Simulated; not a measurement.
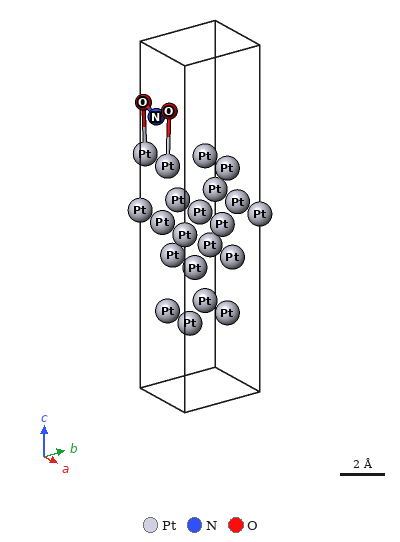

*The structure as given in the input (ball-and-stick view of the cell of the calculation, with the vacuum cut short, seen slightly off an axis). An atom can appear more than once, as a periodic image.*

Pt16NO2: geometry relaxation (part 1 of 4)

Pt16NO2 (slab, 19 atoms in the cell), computed with DFT PBE+D3(BJ), scalar-relativistic, plane waves, PAW, no spin polarisation.

The structure derives from an entry of the Crystallography Open Database. The input holds or restrains some coordinates. Forces given for the steps count only the free coordinates.

### The input
```yaml
crystal:
  lattice:
    - [5.5558884585, 0.0, 0.0]
    - [-2.7779442292, 4.8115405456, 0.0]
    - [0.0, 0.0, 26.2745458955]
  atoms:
    - { symbol: Pt, position: [0.3333333333, 0.1666666667, 0.3235070184] }
    - { symbol: Pt, position: [0.3333333333, 0.6666666667, 0.3235070184] }
    - { symbol: Pt, position: [0.8333333333, 0.1666666667, 0.3235070184] }
    - { symbol: Pt, position: [0.8333333333, 0.6666666667, 0.3235070184] }
    - { symbol: Pt, position: [0.6666666667, 0.3333333333, 0.4098332283] }
    - { symbol: Pt, position: [0.6666666667, 0.8333333333, 0.4098332283] }
    - { symbol: Pt, position: [0.1666666667, 0.3333333333, 0.4098332283] }
    - { symbol: Pt, position: [0.1666666667, 0.8333333333, 0.4098332283] }
    - { symbol: Pt, position: [0.0, 0.5, 0.4955765409] }
    - { symbol: Pt, position: [0.0, 0.0, 0.4955765409] }
    - { symbol: Pt, position: [0.5, 0.5, 0.4955765409] }
    - { symbol: Pt, position: [0.5, 0.0, 0.4955765409] }
    - { symbol: Pt, position: [0.3333333333, 0.6666666667, 0.5828870138] }
    - { symbol: Pt, position: [0.3333333333, 0.1666666667, 0.5828870138] }
    - { symbol: Pt, position: [0.8333333333, 0.6666666667, 0.5828870138] }
    - { symbol: Pt, position: [0.8333333333, 0.1666666667, 0.5828870138] }
    - { symbol: "N", position: [0.0833333333, 0.1666666667, 0.6605286982] }
    - { symbol: O, position: [-0.1328063408, 0.1231106495, 0.6784167333] }
    - { symbol: O, position: [0.2994730075, 0.2102226838, 0.6784167333] }
basis:
  ecutwfc: 420
kpoints:
  mp_grid: { grid: [6, 6, 1] }
hamiltonian:
  xc: pbe
  dispersion: d3bj
scf:
  occupations: { method: gaussian, width: 0.1 }
output:
  forces: true
  eigenvalues: true
  write_density: true
  write_potential: true
  elf: true
  volumetric_format: npy
relax:
  adjacent_minimum: "off"
  f_tol: 0.03
  max_steps: 70
  constraints: [{ sites: [0, 1, 2, 3, 4, 5, 6, 7] }]
efield:
  axis: 3
  dipole_correction: true
```

Hardware: 8 threads of Arm Neoverse V1, 24 GiB of memory available, shared host.

Run as:
```bash
dft run input.yaml --threads 8 --pin off --max-ram 22528MiB --backend cpu --events-out ev --progress --plain --runs-dir out
```

### Output
```
Engine: dft, aarch64-unknown-linux-gnu
Pseudopotentials: kind: paw
Pseudopotential: Pt, paw, valence charge 18, recommended cutoff 420 eV (normal), Pt.paw
Pseudopotential: N, paw, valence charge 5, recommended cutoff 420 eV (normal), N.paw
Pseudopotential: O, paw, valence charge 6, recommended cutoff 420 eV (normal), O.paw
Functional definition: PBE
  parameter kappa = 0.804
  parameter beta = 0.06672455060314922
  exchange = pbe_x(kappa = kappa, mu = beta*pi^2/3)
  correlation = pbe_c(beta = beta)
Crystal: 19 atoms, lattice volume = 702.381 Å³
Basis set: ecut = 420 eV, 13803 PW (Γ), exchange–correlation on 80×80×360 points (8 copies of the dense FFT grid, shifted against one another)
Bands: 183, of which v1, the nominal top of the filled ones, is band 153 counted from 1 (152 counted from 0)
Symmetry: 1 space group operations
Space group: P1 (ITA 1), of the structure as read, at distance tolerance 8.9e-5 Å
k-points: 20 of 36 (time reversal used)
Non-local potential: Pt, projectors of the file, l = 0: 3, l = 1: 2, l = 2: 2, l = 3: 1
Non-local potential: N, projectors of the file, l = 0: 2, l = 1: 2, l = 2: 1
Non-local potential: O, projectors of the file, l = 0: 2, l = 1: 2, l = 2: 1
PAW form: soft (Blöchl's): semilocal exchange-correlation on the pseudo side does not see the compensation charge
PAW one-centre angular grid: Pt, 590 points (default); XC on 64 Gauss nodes
PAW one-centre angular grid: N, 110 points (default); XC on 64 Gauss nodes
PAW one-centre angular grid: O, 110 points (default); XC on 64 Gauss nodes
Initial density: superposition of atomic densities (neutral atoms: chi_scale 0, normalization atom), corrected by the library's trained network
Initial wavefunctions: pseudopotential atomic-orbital guess
Functional: x = pbe(κ = 0.804, μ = 0.2195149727645171), c = pbe(β = 0.06672455060314922)
SCF iter   1: F=—  HF=-201886.841824 eV  |F-HF|=—  |Δ(HF+E_count)|=         —  Δρ=7.48e-3  dr2=1.99e0  ethr=1.77e-3  p=-0.024 e·Å  D=-6.30e-3 V/Å  ΔV_dip=0.17 eV  dr2_dipole=4.51e-2  V_vac-E_F(+/−)=5.40/5.23 eV  ⟨swp⟩=7.0  Hψ=15414  notcnv=0  defer=197
efield: sawtooth ramp at fractional position 0.9510 (placed from the atoms, in the widest stretch of the axis that holds none; the zero of the levels goes with the place), width 0.1000; the density the first Hamiltonian is built on has a dipole p = -0.024 e·Å; the dipole correction subtracts the counter field D = -6.30e-3 V/Å, which shifts the + side's vacuum level by +0.17 eV against the − side's; the planar-averaged density in the ramp window peaks in size at 1.1e-5 e/Å³
preconditioner: auto → LDOS  [metal: Δε(μ)=0.010 eV  Ē_g=7.958 eV  σ=0.100 eV  W_gap=0.06  n_scr=162 (ndim 8)  ℏωp=18.6 eV  f_vac=0.571  D(μ)=27.36/eV (n_scr^D=220)  β→1.0]
SCF iter   2: F=—  HF=-201886.795032 eV  |F-HF|=—  |Δ(HF+E_count)|=   4.68e-2  Δρ=4.25e-3  dr2=1.70e-1  ethr=6.53e-4  p=0.012 e·Å  D=3.00e-3 V/Å  ΔV_dip=-0.08 eV  dr2_dipole=2.88e-4  V_vac-E_F(+/−)=5.64/5.72 eV  ⟨swp⟩=2.0  Hψ=4377  notcnv=0  defer=350
SCF iter   3: F=—  HF=-201886.787079 eV  |F-HF|=—  |Δ(HF+E_count)|=   7.95e-3  Δρ=1.94e-3  dr2=1.76e-1  ethr=5.57e-5  p=-0.003 e·Å  D=-8.93e-4 V/Å  ΔV_dip=0.02 eV  dr2_dipole=1.20e-3  V_vac-E_F(+/−)=5.63/5.60 eV  ⟨swp⟩=3.8  Hψ=7515  notcnv=0  defer=350
SCF iter   4: F=—  HF=-201886.775179 eV  |F-HF|=—  |Δ(HF+E_count)|=   1.19e-2  Δρ=1.06e-3  dr2=2.05e-2  ethr=5.57e-5  p=0.004 e·Å  D=9.67e-4 V/Å  ΔV_dip=-0.03 eV  dr2_dipole=9.52e-4  V_vac-E_F(+/−)=5.67/5.70 eV  ⟨swp⟩=2.0  Hψ=4953  notcnv=0  defer=350
SCF iter   5: F=—  HF=-201886.773991 eV  |F-HF|=—  |Δ(HF+E_count)|=   1.19e-3  Δρ=6.66e-4  dr2=5.34e-3  ethr=6.73e-6  p=0.002 e·Å  D=4.77e-4 V/Å  ΔV_dip=-0.01 eV  dr2_dipole=7.59e-4  V_vac-E_F(+/−)=5.68/5.70 eV  ⟨swp⟩=2.3  Hψ=5544  notcnv=0  defer=287
SCF iter   6: F=—  HF=-201886.773855 eV  |F-HF|=—  |Δ(HF+E_count)|=   1.36e-4  Δρ=4.08e-4  dr2=1.53e-3  ethr=1.75e-6  p=0.000 e·Å  D=9.05e-5 V/Å  ΔV_dip=-0.00 eV  dr2_dipole=1.37e-4  V_vac-E_F(+/−)=5.69/5.69 eV  ⟨swp⟩=2.0  Hψ=4979  notcnv=0  defer=287
SCF iter   7: F=—  HF=-201886.773866 eV  |F-HF|=—  |Δ(HF+E_count)|=   1.07e-5  Δρ=2.62e-4  dr2=4.28e-4  ethr=5.01e-7  p=-0.000 e·Å  D=-1.19e-4 V/Å  ΔV_dip=0.00 eV  dr2_dipole=1.57e-6  V_vac-E_F(+/−)=5.69/5.69 eV  ⟨swp⟩=2.0  Hψ=4876  notcnv=0  defer=287
SCF iter   8: F=—  HF=-201886.773940 eV  |F-HF|=—  |Δ(HF+E_count)|=   7.39e-5  Δρ=1.28e-4  dr2=1.39e-4  ethr=1.40e-7  p=-0.001 e·Å  D=-2.97e-4 V/Å  ΔV_dip=0.01 eV  dr2_dipole=4.40e-7  V_vac-E_F(+/−)=5.70/5.69 eV  ⟨swp⟩=2.0  Hψ=4931  notcnv=0  defer=287
SCF iter   9: F=-201886.773975 eV  HF=-201886.773948 eV  |F-HF|=2.74e-5  |Δ(HF+E_count)|=   8.30e-6  Δρ=5.77e-5  dr2=2.21e-5  ethr=7.38e-9  p=-0.002 e·Å  D=-4.00e-4 V/Å  ΔV_dip=0.01 eV  dr2_dipole=1.62e-6  V_vac-E_F(+/−)=5.70/5.69 eV  ⟨swp⟩=23.0  Hψ=39566  notcnv=0
SCF 1 converged in 9 iterations: F = -201886.773975 eV  dr2 = 2.21e-5
  greatest PAW one-centre occupation: 1.000 electrons in one spin orbital (limit 2), on the Pt atom at site 4 (counted from 0), in its partial waves of l = 0
relax step   1: F+E_penalty+E_count = -201886.77397539 eV  Δ(F+E_penalty+E_count) = +0.000e0 eV  max|allowed force component| = 2.404e0 eV/Å  Δτ_max = 0.0000 Å  (9 SCF iters, dr2 threshold 2.25e-5 eV, accepted)
Initial density: handed on by an earlier stage of this run
Initial wavefunctions: those handed on with the density
iter 1 solved again at ethr=1.55e-3 eV; its pass at ethr=3.10e-3 eV (dr2=4.73e0 eV) is discarded
SCF iter   1: F=—  HF=-201887.223079 eV  |F-HF|=—  |Δ(HF+E_count)|=         —  Δρ=1.82e-2  dr2=4.76e0  ethr=1.55e-3  p=-0.002 e·Å  D=-4.00e-4 V/Å  ΔV_dip=0.01 eV  dr2_dipole=1.70e0  V_vac-E_F(+/−)=5.72/5.71 eV  ⟨swp⟩=1.0  Hψ=13731  notcnv=0  defer=327
efield: sawtooth ramp at fractional position 0.9510 (handed on by an earlier solve), width 0.1000; the density the first Hamiltonian is built on has a dipole p = -0.002 e·Å; the dipole correction subtracts the counter field D = -4.00e-4 V/Å, which shifts the + side's vacuum level by +0.01 eV against the − side's; the planar-averaged density in the ramp window peaks in size at 2.2e-6 e/Å³
preconditioner: auto → LDOS  [metal: Δε(μ)=0.012 eV  Ē_g=7.983 eV  σ=0.100 eV  W_gap=0.07  n_scr=162 (ndim 8)  ℏωp=18.6 eV  f_vac=0.569  D(μ)=29.26/eV (n_scr^D=268)  β→1.0]
SCF iter   2: F=—  HF=-201887.037373 eV  |F-HF|=—  |Δ(HF+E_count)|=   1.86e-1  Δρ=5.30e-3  dr2=2.79e-1  ethr=1.55e-3  p=-0.069 e·Å  D=-1.77e-2 V/Å  ΔV_dip=0.46 eV  dr2_dipole=4.12e-2  V_vac-E_F(+/−)=6.15/5.69 eV  ⟨swp⟩=2.0  Hψ=5015  notcnv=0  defer=327
SCF iter   3: F=—  HF=-201887.083104 eV  |F-HF|=—  |Δ(HF+E_count)|=   4.57e-2  Δρ=3.23e-3  dr2=1.46e-1  ethr=9.15e-5  p=-0.069 e·Å  D=-1.78e-2 V/Å  ΔV_dip=0.47 eV  dr2_dipole=1.29e-2  V_vac-E_F(+/−)=6.14/5.68 eV  ⟨swp⟩=2.0  Hψ=5727  notcnv=0  defer=353
SCF iter   4: F=—  HF=-201887.072511 eV  |F-HF|=—  |Δ(HF+E_count)|=   1.06e-2  Δρ=1.50e-3  dr2=1.45e-2  ethr=4.78e-5  p=-0.076 e·Å  D=-1.96e-2 V/Å  ΔV_dip=0.51 eV  dr2_dipole=3.59e-4  V_vac-E_F(+/−)=6.19/5.68 eV  ⟨swp⟩=2.0  Hψ=5128  notcnv=0  defer=353
SCF iter   5: F=—  HF=-201887.077153 eV  |F-HF|=—  |Δ(HF+E_count)|=   4.64e-3  Δρ=1.00e-3  dr2=7.25e-3  ethr=4.75e-6  p=-0.074 e·Å  D=-1.92e-2 V/Å  ΔV_dip=0.50 eV  dr2_dipole=1.05e-5  V_vac-E_F(+/−)=6.18/5.68 eV  ⟨swp⟩=2.2  Hψ=5568  notcnv=0  defer=363
SCF iter   6: F=—  HF=-201887.078015 eV  |F-HF|=—  |Δ(HF+E_count)|=   8.62e-4  Δρ=7.35e-4  dr2=3.20e-3  ethr=2.38e-6  p=-0.073 e·Å  D=-1.89e-2 V/Å  ΔV_dip=0.50 eV  dr2_dipole=2.32e-5  V_vac-E_F(+/−)=6.17/5.68 eV  ⟨swp⟩=2.0  Hψ=4987  notcnv=0  defer=363
SCF iter   7: F=—  HF=-201887.078186 eV  |F-HF|=—  |Δ(HF+E_count)|=   1.71e-4  Δρ=4.18e-4  dr2=1.16e-3  ethr=1.05e-6  p=-0.072 e·Å  D=-1.85e-2 V/Å  ΔV_dip=0.49 eV  dr2_dipole=3.96e-7  V_vac-E_F(+/−)=6.16/5.68 eV  ⟨swp⟩=2.0  Hψ=5054  notcnv=0  defer=363
SCF iter   8: F=—  HF=-201887.078481 eV  |F-HF|=—  |Δ(HF+E_count)|=   2.95e-4  Δρ=1.72e-4  dr2=3.04e-4  ethr=3.79e-7  p=-0.071 e·Å  D=-1.82e-2 V/Å  ΔV_dip=0.48 eV  dr2_dipole=9.11e-7  V_vac-E_F(+/−)=6.16/5.68 eV  ⟨swp⟩=2.0  Hψ=5137  notcnv=0  defer=363
SCF iter   9: F=—  HF=-201887.078741 eV  |F-HF|=—  |Δ(HF+E_count)|=   2.61e-4  Δρ=5.92e-5  dr2=6.31e-5  ethr=9.95e-8  p=-0.070 e·Å  D=-1.80e-2 V/Å  ΔV_dip=0.47 eV  dr2_dipole=4.87e-7  V_vac-E_F(+/−)=6.15/5.68 eV  ⟨swp⟩=2.5  Hψ=5178  notcnv=0  defer=363
SCF iter  10: F=-201887.078759 eV  HF=-201887.078729 eV  |F-HF|=2.98e-5  |Δ(HF+E_count)|=   1.27e-5  Δρ=3.94e-5  dr2=1.13e-5  ethr=2.07e-8  p=-0.070 e·Å  D=-1.79e-2 V/Å  ΔV_dip=0.47 eV  dr2_dipole=1.34e-8  V_vac-E_F(+/−)=6.15/5.68 eV  ⟨swp⟩=23.6  Hψ=36363  notcnv=0
SCF 2 converged in 10 iterations: F = -201887.078759 eV  dr2 = 1.13e-5
  greatest PAW one-centre occupation: 1.000 electrons in one spin orbital (limit 2), on the Pt atom at site 6 (counted from 0), in its partial waves of l = 0
relax step   2: F+E_penalty+E_count = -201887.07875854 eV  Δ(F+E_penalty+E_count) = -3.048e-1 eV  max|allowed force component| = 7.352e-1 eV/Å  Δτ_max = 0.1949 Å  (10 SCF iters, dr2 threshold 1.00e-4 eV, accepted)
[... from here on the SCF iterations and repeated set-up lines of each step are left out, up to the last step ...]
SCF 3 converged in 10 iterations: F = -201887.129737 eV  dr2 = 1.64e-5
relax step   3: F+E_penalty+E_count = -201887.12973672 eV  Δ(F+E_penalty+E_count) = -5.098e-2 eV  max|allowed force component| = 1.275e0 eV/Å  Δτ_max = 0.1947 Å  (10 SCF iters, dr2 threshold 3.38e-5 eV, accepted)
SCF 4 converged in 9 iterations: F = -201887.281940 eV  dr2 = 3.32e-5
relax step   4: F+E_penalty+E_count = -201887.28193966 eV  Δ(F+E_penalty+E_count) = -1.522e-1 eV  max|allowed force component| = 5.915e-1 eV/Å  Δτ_max = 0.2000 Å  (9 SCF iters, dr2 threshold 1.00e-4 eV, accepted)
SCF 5 converged in 8 iterations: F = -201887.553435 eV  dr2 = 1.90e-5
relax step   5: F+E_penalty+E_count = -201887.55343454 eV  Δ(F+E_penalty+E_count) = -2.715e-1 eV  max|allowed force component| = 1.071e0 eV/Å  Δτ_max = 0.1950 Å  (8 SCF iters, dr2 threshold 7.53e-5 eV, accepted)
SCF 6 converged in 6 iterations: F = -201887.822112 eV  dr2 = 7.84e-5
relax step   6: F+E_penalty+E_count = -201887.82211209 eV  Δ(F+E_penalty+E_count) = -2.687e-1 eV  max|allowed force component| = 1.497e0 eV/Å  Δτ_max = 0.1950 Å  (6 SCF iters, dr2 threshold 1.00e-4 eV, accepted)
SCF 7 converged in 7 iterations: F = -201888.068562 eV  dr2 = 2.69e-5
relax step   7: F+E_penalty+E_count = -201888.06856233 eV  Δ(F+E_penalty+E_count) = -2.465e-1 eV  max|allowed force component| = 1.129e0 eV/Å  Δτ_max = 0.1955 Å  (7 SCF iters, dr2 threshold 1.00e-4 eV, accepted)
SCF 8 converged in 7 iterations: F = -201888.136275 eV  dr2 = 3.09e-5
relax step   8: F+E_penalty+E_count = -201888.13627506 eV  Δ(F+E_penalty+E_count) = -6.771e-2 eV  max|allowed force component| = 1.411e0 eV/Å  Δτ_max = 0.1949 Å  (7 SCF iters, dr2 threshold 1.00e-4 eV, accepted)
SCF 9 converged in 7 iterations: F = -201888.290367 eV  dr2 = 3.93e-5
relax step   9: F+E_penalty+E_count = -201888.29036705 eV  Δ(F+E_penalty+E_count) = -1.541e-1 eV  max|allowed force component| = 4.534e-1 eV/Å  Δτ_max = 0.1870 Å  (7 SCF iters, dr2 threshold 1.00e-4 eV, accepted)
SCF 10 converged in 7 iterations: F = -201888.333557 eV  dr2 = 8.04e-6
relax step  10: F+E_penalty+E_count = -201888.33355689 eV  Δ(F+E_penalty+E_count) = -4.319e-2 eV  max|allowed force component| = 5.563e-1 eV/Å  Δτ_max = 0.1709 Å  (7 SCF iters, dr2 threshold 2.12e-5 eV, accepted)
SCF 11 converged in 7 iterations: F = -201888.358437 eV  dr2 = 1.35e-5
relax step  11: F+E_penalty+E_count = -201888.35843701 eV  Δ(F+E_penalty+E_count) = -2.488e-2 eV  max|allowed force component| = 2.123e-1 eV/Å  Δτ_max = 0.1253 Å  (7 SCF iters, dr2 threshold 3.20e-5 eV, accepted)
SCF 12 converged in 8 iterations: F = -201888.366782 eV  dr2 = 2.19e-6
relax step  12: F+E_penalty+E_count = -201888.36678171 eV  Δ(F+E_penalty+E_count) = -8.345e-3 eV  max|allowed force component| = 2.410e-1 eV/Å  Δτ_max = 0.1525 Å  (8 SCF iters, dr2 threshold 6.57e-6 eV, accepted)
SCF 13 converged in 7 iterations: F = -201888.364258 eV  dr2 = 5.56e-6
relax step  13: F+E_penalty+E_count = -201888.36425848 eV  Δ(F+E_penalty+E_count) = +2.523e-3 eV  max|allowed force component| = 1.908e-1 eV/Å  Δτ_max = 0.1193 Å  (7 SCF iters, dr2 threshold 8.46e-6 eV, rejected (line search))
SCF 14 converged in 9 iterations: F = -201888.372512 eV  dr2 = 7.70e-8
relax step  14: F+E_penalty+E_count = -201888.37251185 eV  Δ(F+E_penalty+E_count) = -5.730e-3 eV  max|allowed force component| = 7.431e-2 eV/Å  Δτ_max = 0.0597 Å  (9 SCF iters, accepted)
```
